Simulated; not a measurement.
**TiAl (Pm-3m): phonons and vibrational spectra**

Aim: the vibrations of TiAl (Pm-3m), their spectra, and whether the structure is stable.

Method: DFT PBEsol, scalar-relativistic, plane waves, PAW; PAW set soft_1.

The database entry behind the starting cell lists a temperature of 1381 K, so it need not match the best structure at ambient conditions.

## Step 1: The structure

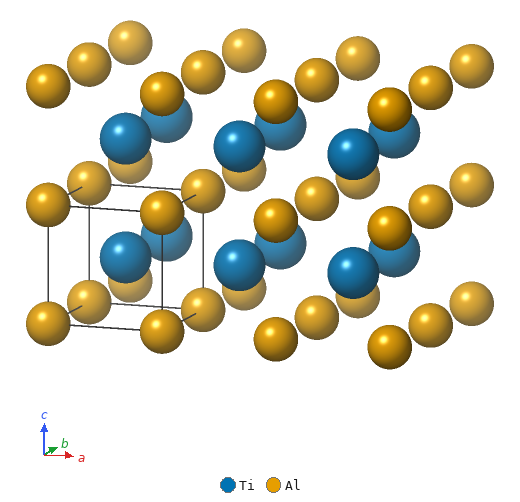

The cell as given, slightly off an axis (titanium blue, aluminium orange). 3×2×2 cells are drawn. Some periodic images of atoms are drawn too.

As a file:

```cif
data_structure
_symmetry_space_group_name_H-M 'Pm-3m'
_symmetry_Int_Tables_number 221
_cell_length_a 3.0180
_cell_length_b 3.0180
_cell_length_c 3.0180
_cell_angle_alpha 90.000
_cell_angle_beta 90.000
_cell_angle_gamma 90.000
_cell_volume 27.49
loop_
_atom_site_label
_atom_site_type_symbol
_atom_site_symmetry_multiplicity
_atom_site_Wyckoff_symbol
_atom_site_fract_x
_atom_site_fract_y
_atom_site_fract_z
_atom_site_occupancy
Ti1 Ti 1 b 0.50000 0.50000 0.50000 1
Al1 Al 1 a 0.00000 0.00000 0.00000 1
```

## Step 2: Rough relaxation

A rough relaxation comes first, because large forces or stress need no tight tolerances yet.

Contents of input.yaml:

```yaml
crystal:
  lattice:
    - [3.018, 0.0, 0.0]
    - [0.0, 3.018, 0.0]
    - [0.0, 0.0, 3.018]
  atoms:
    - { symbol: Ti, position: [0.5, 0.5, 0.5] }
    - { symbol: Al, position: [0.0, 0.0, 0.0] }
kpoints:
  mp_grid: { grid: [6, 6, 6] }
hamiltonian:
  xc: pbesol
  pseudopotentials: { kind: paw, paw: { folder: soft_1 }, xc_functional: pbe }
scf:
  occupations: { method: gaussian, width: 0.1 }
output:
  forces: true
  stress: true
  eigenvalues: true
relax:
  adjacent_minimum: "off"
  f_tol: 0.05
  max_steps: 80
  cell: { stress_tol: 0.5 }
```

The run is started by

```bash
$ dft run input.yaml --threads 4 --pin off --max-ram 10240MiB --backend cpu --events-out ev --progress --plain --runs-dir out
```

Numbers of over 12 decimals in the logs are rounded to 6 here.

The program printed:

```text
The last accepted step is kept in <dir> (removed where the run ends without a failure and the disk answers)
Engine: dft, aarch64-unknown-linux-gnu
Pseudopotentials: kind: paw
Pseudopotential: Ti, paw, valence charge 12, recommended cutoff 420 eV (normal), soft_1/Ti.paw
Pseudopotential: Al, paw, valence charge 3, recommended cutoff 420 eV (normal), soft_1/Al.paw
Functional definition: PBEsol
[...]
--- Relaxed structure (2 steps of the walk, 2 accepted, 1 SCFs on fresh bases) ---
  F+E_penalty+E_count = -2998.99548633 eV   max|allowed force component| = 7.363e-30 eV/Å   (the final SCF, on the basis selected at the relaxed cell)
  cell:  # Å, volume = 31.4093 Å³
    - [3.155147, 0, 0.0]
    - [0, 3.155147, 0]
    - [0.0, 0, 3.155147]
  atoms:
    - { symbol: Ti, position: [0.5, 0.5, 0.5] }
    - { symbol: Al, position: [0, 0, 0] }
[key lines of the parts left out:]
SCF converged after 7 iterations
Free energy (F): -2998.995486 eV
Fermi energy:    11.618154 eV
P = ⅓ Tr σ = -0.1120 GPa (-1.120 kbar)
```

The job ended after 0.97 s (4 threads of Arm Neoverse V1, shared host; peak memory 0.29 GiB).

The steps of the relaxation:

```csv
step,energy less that of the first step (eV),largest force component (eV/Å),pressure (GPa),volume (Å³)
1,0.0000,0.0000,20.55,27.49
2,-0.2229,0.0000,-0.15,31.41
3*,-0.2239,0.0000,-0.11,31.41
```

Relaxation steps marked * repeat the geometry before them on a plane-wave basis chosen anew for their cell, so energy and pressure can jump there.

The run keeps the 48 symmetry operations that it works with, so distortions that break them were not tested.

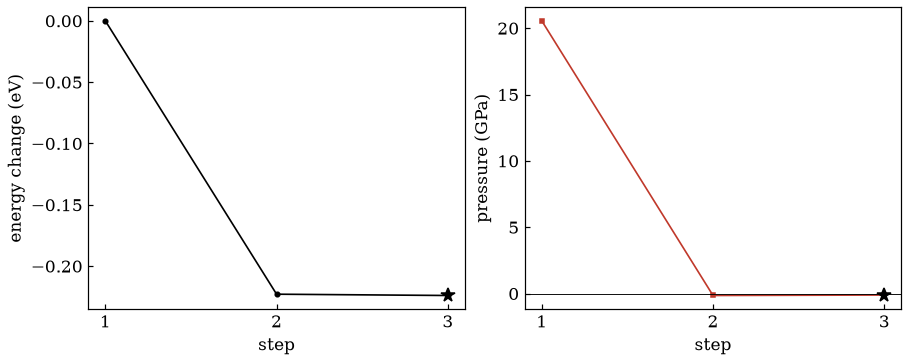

Energy and pressure along the relaxation. Stars mark steps on a basis chosen anew.

```csv
"conventional cell, symmetrised",before,after,change
a (Å),3.018,3.155,+4.5 %
b (Å),3.018,3.155,+4.5 %
c (Å),3.018,3.155,+4.5 %
volume (Å³/atom),13.74,15.70,+14.3 %
```

Final coordinates:

```cif
data_structure
_symmetry_space_group_name_H-M 'P 1'
_symmetry_Int_Tables_number 1
_cell_length_a 3.1551
_cell_length_b 3.1551
_cell_length_c 3.1551
_cell_angle_alpha 90.000
_cell_angle_beta 90.000
_cell_angle_gamma 90.000
_cell_volume 31.41
loop_
_atom_site_label
_atom_site_type_symbol
_atom_site_fract_x
_atom_site_fract_y
_atom_site_fract_z
_atom_site_occupancy
Ti1 Ti 0.50000 0.50000 0.50000 1
Al2 Al 0.00000 0.00000 0.00000 1
```

This step gave:

* pressure: -0.1120 GPa
* volume per atom: 15.70 Å³
* gap on the k-mesh: 0 eV

In this step the volume went from 13.74 to 15.70 Å³/atom.

## Step 3: Relaxation

Harmonic phonons are second derivatives at a point where the forces vanish, and they are wanted at zero stress, so atoms and cell are relaxed first.

input.yaml, the sections that differ from step 2:

```yaml
crystal:
  lattice:
    - [3.1551465021, 0.0, 0.0]
    - [0.0, 3.1551465021, 0.0]
    - [0.0, 0.0, 3.1551465021]
  atoms:
    - { symbol: Ti, position: [0.5, 0.5, 0.5] }
    - { symbol: Al, position: [0.0, 0.0, 0.0] }
kpoints:
  mp_grid: { grid: [14, 14, 14] }
output:
  forces: true
  stress: true
  eigenvalues: true
  write_density: true
  write_potential: true
  elf: true
  volumetric_format: npy
relax:
  adjacent_minimum: "off"
  f_tol: 0.005
  max_steps: 80
  cell: { stress_tol: 0.05 }
# hamiltonian, scf: as in step 2
```

The program printed:

```text
[...]
Crystal: 2 atoms, lattice volume = 31.409 Å³
Basis set: ecut = 420 eV, 619 PW (Γ), exchange–correlation on 48×48×48 points (8 copies of the dense FFT grid, shifted against one another)
Bands: 12, of which v1, the nominal top of the filled ones, is band 8 counted from 1 (7 counted from 0)
Symmetry: 48 space group operations
[...]
k-points: 120 of 2744
[...]
SCF iter   1: F=—  HF=-2999.222813 eV  |F-HF|=—  |Δ(HF+E_count)|=         —  Δρ=4.47e-2  dr2=5.89e-1  ethr=3.10e-3  ⟨swp⟩=4.9  Hψ=7270  notcnv=0
[...]
SCF iter   6: F=-2998.995785 eV  HF=-2998.995785 eV  |F-HF|=4.40e-9  |Δ(HF+E_count)|=   6.33e-8  Δρ=4.06e-6  dr2=4.31e-9  ethr=6.67e-10  ⟨swp⟩=8.4  Hψ=8726  notcnv=0
SCF 1 converged in 6 iterations: F = -2998.995785 eV  dr2 = 4.31e-9
[...]
relax step   1: F+E_penalty+E_count = -2998.99578476 eV  Δ(F+E_penalty+E_count) = +0.000e0 eV  max|allowed force component| = 3.205e-30 eV/Å  Δτ_max = 0.0000 Å  P = +0.074 GPa  Ω = 31.409 Å³  (6 SCF iters, dr2 threshold 1.00e-7 eV, accepted)
Crystal: 2 atoms, lattice volume = 31.437 Å³
[...]
SCF iter   6: F=-2998.995783 eV  HF=-2998.995783 eV  |F-HF|=9.09e-13  |Δ(HF+E_count)|=    0.00e0  Δρ=1.37e-9  dr2=4.14e-16  ethr=1.00e-12  ⟨swp⟩=2.2  Hψ=4283  notcnv=0
SCF 2 converged in 6 iterations: F = -2998.995783 eV  dr2 = 4.14e-16
relax step   2: F+E_penalty+E_count = -2998.99578326 eV  Δ(F+E_penalty+E_count) = +1.507e-6 eV  max|allowed force component| = 2.104e-30 eV/Å  Δτ_max = 0.0000 Å  P = -0.031 GPa  Ω = 31.437 Å³  energy of the carried Pulay correction = -5.231e-6 eV  (6 SCF iters, accepted)
[...]
SCF iter   7: F=-2998.995791 eV  HF=-2998.995791 eV  |F-HF|=9.09e-13  |Δ(HF+E_count)|=  9.09e-13  Δρ=1.48e-9  dr2=2.45e-16  ethr=1.00e-12  ⟨swp⟩=1.1  Hψ=3373  notcnv=0
SCF 3 converged in 7 iterations: F = -2998.995791 eV  dr2 = 2.45e-16
relax step   3: F+E_penalty+E_count = -2998.99579133 eV  Δ(F+E_penalty+E_count) = -8.073e-6 eV  max|allowed force component| = 3.155e-30 eV/Å  Δτ_max = 0.0000 Å  P = -0.031 GPa  Ω = 31.437 Å³  stress off target by 3.10e-2 GPa  SCF on the basis re-selected at this cell (its energy is not comparable with the rows above)  (7 SCF iters)
[...]
SCF converged after 7 iterations
Free energy (F): -2998.995791 eV
[...]
Internal energy: -2998.983760 eV  (E = F + TS)
E sigma→0 (E₀):  -2998.989776 eV
Entropy (-TS):   -0.012031 eV (-6.016 meV/atom)
Fermi energy:    11.595117 eV
[...]
--- Stress (GPa, compression-positive) ---
       -0.031024       0.000000       0.000000
        0.000000      -0.031024      -0.000000
        0.000000       0.000000      -0.031024
  P = ⅓ Tr σ = -0.0310 GPa (-0.310 kbar)
--- Band table (eV; the first three rows and the last of 120) ---
  k-point 0: bands = [... 4 lower, 2.2389, 10.1006, 10.1006, 13.4349, 13.4349, 13.4349, 16.1065, 16.1065]
  k-point 1: bands = [... 4 lower, 2.3219, 10.0610, 10.1384, 13.2875, 13.2875, 13.4451, 15.7593, 16.3132]
  k-point 2: bands = [... 4 lower, 2.5686, 9.8948, 10.2476, 12.9486, 12.9486, 13.4741, 15.0874, 16.8328]
  k-point 119: bands = [... 4 lower, 8.4269, 8.4269, 8.4269, 12.3683, 14.5022, 14.5022, 14.5495, 14.5495]
--- Relaxed structure (2 steps of the walk, 2 accepted, 1 SCFs on fresh bases) ---
[...]
cell:  # Å, volume = 31.4371 Å³
    - [3.156075, 0, 0.0]
    - [0, 3.156075, 0.0]
    - [0.0, 0.0, 3.156075]
  atoms:
    - { symbol: Ti, position: [0.5, 0.5, 0.5] }
    - { symbol: Al, position: [0, 0, 0.0] }
```

It took 2.9 s on 4 threads; peak memory 0.36 GiB; 10 s of CPU time.

Little changed from the start: no atom moved by 0.005 Å and no cell edge by 0.1 %.

This step gave:

```yaml
pressure: -0.03102 GPa
volume_per_atom: 15.72 Å³
```

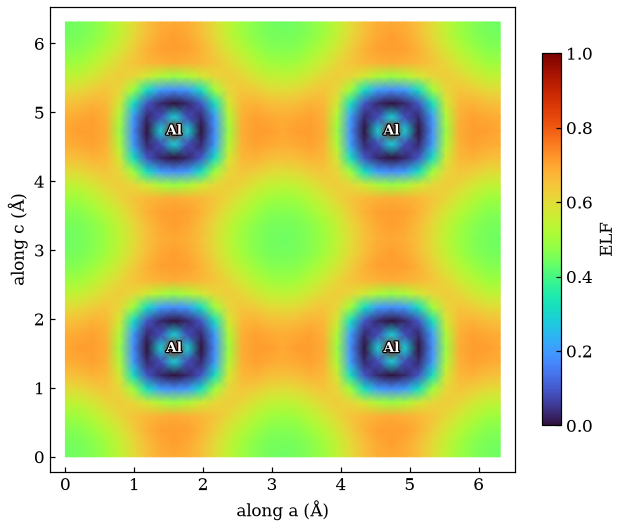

ELF in the ac plane at fractional y = 0.000, with atoms of Al within 0.2 Å of it. It is the smooth field of the valence electrons, not physical close to the nuclei. The map starts off the cell's origin, so that atoms lie inside it.

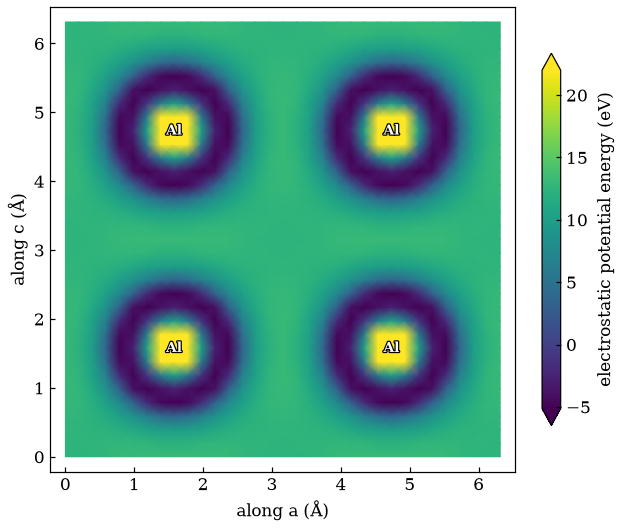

Electrostatic potential energy in the ac plane at fractional y = 0.000, with atoms of Al within 0.2 Å of it. With pseudopotentials it is smooth inside the atoms' cores, unlike the true potential. The map starts off the cell's origin, so that atoms lie inside it.

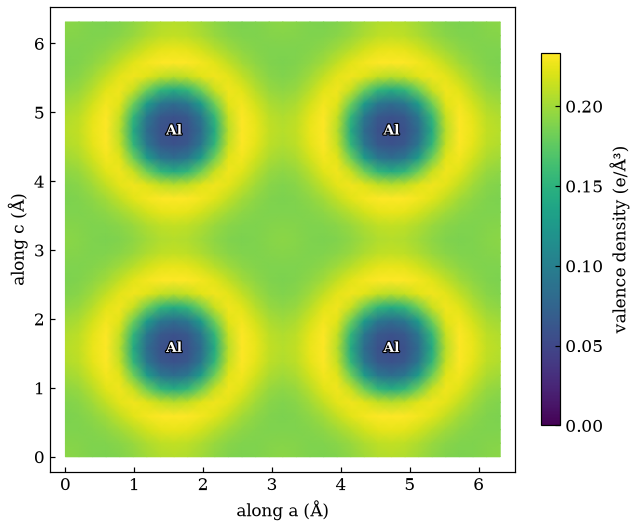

Valence density in the ac plane at fractional y = 0.000, with atoms of Al within 0.2 Å of it. It is the smooth field of the valence electrons, not physical close to the nuclei. The map starts off the cell's origin, so that atoms lie inside it.

In this step the volume went from 15.70 to 15.72 Å³/atom.

## Step 4: Tight relaxation

Phonons need a cell at rest on their own settings, so the relaxation is repeated with tight tolerances on forces and stress, using the mesh and the filling of the phonon run that follows.

Contents of input.yaml:

```yaml
crystal:
  lattice:
    - [3.1560748186, 0.0, 0.0]
    - [0.0, 3.1560748186, 0.0]
    - [0.0, 0.0, 3.1560748186]
  atoms:
    - { symbol: Ti, position: [0.5, 0.5, 0.5] }
    - { symbol: Al, position: [0.0, 0.0, 0.0] }
kpoints:
  mp_grid: { grid: [16, 16, 16] }
hamiltonian:
  xc: pbesol
  pseudopotentials: { kind: paw, paw: { folder: soft_1 }, xc_functional: pbe }
scf:
  occupations: { method: methfessel_paxton, width: 0.2 }
output:
  forces: true
  stress: true
  eigenvalues: true
relax:
  adjacent_minimum: "off"
  f_tol: 0.001
  max_steps: 60
  cell: { stress_tol: 0.01 }
```

The program printed:

```text
[...]
Crystal: 2 atoms, lattice volume = 31.437 Å³
Basis set: ecut = 420 eV, 619 PW (Γ), exchange–correlation on 48×48×48 points (8 copies of the dense FFT grid, shifted against one another)
Bands: 12, of which v1, the nominal top of the filled ones, is band 8 counted from 1 (7 counted from 0)
Symmetry: 48 space group operations
[...]
k-points: 165 of 4096
[...]
k-point 164: bands = [... 4 lower, 8.4299, 8.4299, 8.4299, 12.3742, 14.5067, 14.5067, 14.5558, 14.5558]
--- Relaxed structure (3 steps of the walk, 3 accepted, 1 SCFs on fresh bases) ---
[...]
cell:  # Å, volume = 31.4250 Å³
    - [3.155672, 0, 0.0]
    - [0, 3.155672, 0]
    - [0.0, 0, 3.155672]
  atoms:
    - { symbol: Ti, position: [0.500000, 0.500000, 0.500000] }
    - { symbol: Al, position: [0, 0, 0] }
[key lines of the parts left out:]
SCF converged after 4 iterations
Free energy (F): -2998.988655 eV
Fermi energy:    11.595982 eV
P = ⅓ Tr σ = -0.0001 GPa (-0.001 kbar)
```

Elapsed: 4.3 s, on 4 threads; peak memory 0.38 GiB.

Little changed from the start: no atom moved by 0.005 Å and no cell edge by 0.1 %.

This step gave:

| Item | Value |
| --- | --- |
| pressure | -8.80e-5 GPa |
| volume per atom | 15.71 Å³ |

The forces vanish by symmetry and the pressure is 0.000 GPa, within the tolerances set. The cell now holds 15.71 Å³/atom.

## Step 5: Zone-centre response

The zone centre comes first: it holds the modes that light can see, as far as symmetry allows. No field response is asked, since the mesh shows no gap.

input.yaml, the sections that differ from step 4:

```yaml
crystal:
  lattice:
    - [3.1556724881, 0.0, 0.0]
    - [0.0, 3.1556724881, 0.0]
    - [0.0, 0.0, 3.1556724881]
  atoms:
    - { symbol: Ti, position: [0.5, 0.5, 0.5] }
    - { symbol: Al, position: [0.0, 0.0, 0.0] }
output:
  eigenvalues: true
phonons:
  method: dfpt
# kpoints, hamiltonian, scf: as in step 4
# relax: removed
```

The program printed:

```text
[...]
Crystal: 2 atoms, lattice volume = 31.425 Å³
Basis set: ecut = 420 eV, 619 PW (Γ), exchange–correlation on 48×48×48 points (8 copies of the dense FFT grid, shifted against one another)
Bands: 12, of which v1, the nominal top of the filled ones, is band 8 counted from 1 (7 counted from 0)
Symmetry: 48 space group operations
k-points: 405 of 4096 (irreducible under 8 space group operations, time reversal used)
[...]
SCF iter   1: F=—  HF=-2999.217538 eV  |F-HF|=—  |Δ(HF+E_count)|=         —  Δρ=4.50e-2  dr2=5.97e-1  ethr=3.10e-3  ⟨swp⟩=4.9  Hψ=24537  notcnv=0
[...]
SCF iter   7: F=-2998.988655 eV  HF=-2998.988655 eV  |F-HF|=2.27e-12  |Δ(HF+E_count)|=   1.62e-9  S|Δr|=    0.00e0  Δρ=2.03e-7  dr2=6.78e-12  ethr=1.00e-12  ⟨swp⟩=3.6  Hψ=21766  notcnv=0
[...]
SCF 1 converged in 7 iterations: F = -2998.988655 eV  dr2 = 6.78e-12
[...]
DFPT response loops at Γ: preconditioner auto → Kerker (q_TF=auto, 2.412 Å⁻¹) (partly filled bands, converged f_vac=0.000); β = 1.00, the filter's whole step (`scf.mixing.beta` (0.50) is not read by the response loops under this deck's `scf.mixing.preconditioner`; to damp them name `kerker` or `kerker_dos`, under which they read `scf.mixing.beta`, and type it under 1.00, their step now; both keys bind the ground state too); Broyden in place of MSR1
SCF converged after 7 iterations
[...]
Free energy (F): -2998.988655 eV
[...]
Internal energy: -2998.985703 eV  (E = F + TS)
E sigma→0 (E₀):  -2998.987917 eV
Entropy (-TS):   -0.002952 eV (-1.476 meV/atom)
Fermi energy:    11.595981 eV
[...]
--- Band table (eV; the first three rows and the last of 405) ---
  k-point 0: bands = [... 4 lower, 2.2419, 10.1040, 10.1040, 13.4387, 13.4387, 13.4387, 16.1127, 16.1127]
  k-point 1: bands = [... 4 lower, 2.3056, 10.0745, 10.1331, 13.3238, 13.3238, 13.4466, 15.8390, 16.2731]
  k-point 2: bands = [... 4 lower, 2.4950, 9.9575, 10.2176, 13.0460, 13.0460, 13.4692, 15.2606, 16.6887]
  k-point 404: bands = [... 4 lower, 8.4299, 8.4299, 8.4299, 12.3742, 14.5067, 14.5067, 14.5558, 14.5558]
--- Phonons (Γ-DFPT): 2 representative perturbations + reference, on 405 of 4096 k-points (Σ response iterations 6) ---
  k mesh reduced under 8 symmetry operations, with k and −k counted as one. Each operation leaves every solved perturbation unchanged. A smaller set is not used because it would not reduce the number of displacements times k-points to solve
  ASR residual: 1.042e-4 → 0.000e0 eV/Å²; symmetrization residual: 2.730e-6 eV/Å²
  ASR residual per site (eV/Å²): 1.04e-4 1.19e-5
  Γ frequencies (cm⁻¹): 0.00 0.00 0.00 322.98 322.98 322.98
  non-analytic LO–TO correction: not included (Born effective charges unavailable; polar crystals: no LO–TO splitting at Γ)
```

Run time: 11 s. Hardware: 4 threads; peak memory 0.74 GiB.

Reading the cycles: dr2 is the Hartree energy of the density residual (eV), the measure of convergence; HF is the Harris–Foulkes estimate of the energy, which meets the free energy F at convergence.

Numbers from this step:

- sum-rule residual before enforcement: 1.04e-4 eV/Å²
- point group: m-3m
- highest optical mode at the zone centre (no LO-TO term): 323.0 cm⁻¹
- lowest optical zone-centre mode: 323.0 cm⁻¹

Patterns of degenerate modes are one choice out of their space. The modes at Γ (shares of kinetic energy by element, %):

```csv
mode,frequency (cm⁻¹),symmetry,Ti %,Al %
1,0.0,acoustic,64,36
2,0.0,acoustic,64,36
3,0.0,acoustic,64,36
4,323.0,T1u,36,64
5,323.0,T1u,36,64
6,323.0,T1u,36,64
```

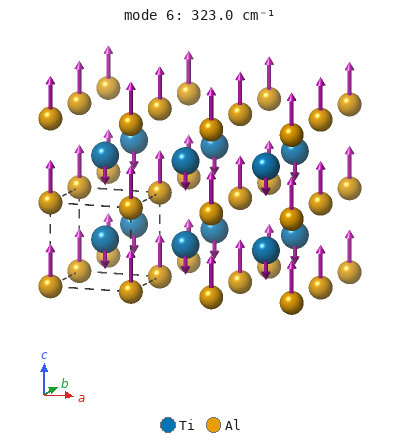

Displacement patterns of mode 6 at Γ; arrows are exaggerated. 3×2×2 cells are drawn. Some periodic images of atoms are drawn too.

Before it was imposed, the acoustic sum rule was missed by 1.0e-4 eV/Å². Small misses are needed for a sound result but don't prove that mesh and cutoff are converged. The lowest optical mode is real, 323 cm⁻¹.

(Continued in part 2 of 2.)

[Logs are printed without paths, hosts, clocks, repeated set-up lines and the standing remarks that a program may print on its own settings, such as how far it seeks lower states.]

[Hosts, paths, dates, database ids (printed as entryN), source tags and the programs' standing remarks are cut or masked in the printed files.]
